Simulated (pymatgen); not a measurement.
# SrIn₂: X-ray and neutron lines compared

SrIn₂, hexagonal, space group P6₃/mmc (No. 194); a = 5.044 Å and c = 8.115 Å (computed by DFT). Both patterns were computed from this one structure by kinematic theory, for X-rays of 0.7293 Å and neutrons of 2.41 Å (nuclear scattering alone). The axis d doesn’t depend on the wavelength, so lines of the same planes stand at the same place.

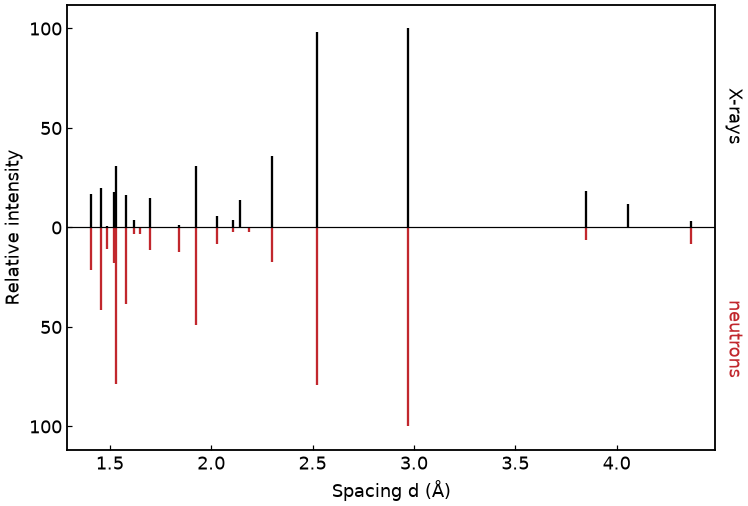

(102), at d = 2.973 Å, is the strongest line with both in the range shown. (212) goes from 31 % with X-rays to 79 % with neutrons. X-rays scatter from electrons, so In with 49 of them outweighs Sr with 38, and the atoms' scattering falls off towards small d. Neutrons scatter from nuclei, without such a fall-off, and with scattering lengths that have nothing to do with the number of electrons: 4.1 fm for In and 7.0 fm for Sr. Both patterns are scaled to their strongest line in the range shown, and some weak lines are left out. The structure is taken as given: this run doesn't tell whether it is the form that the compound takes at room conditions.

Wall times of the underlying runs (pymatgen, SrIn2), all on 1 thread of Arm Neoverse V1, shared host:

| run | wall time |
| --- | --- |
| X-ray powder pattern | 1.5 s |
| neutron powder pattern | 1.5 s |
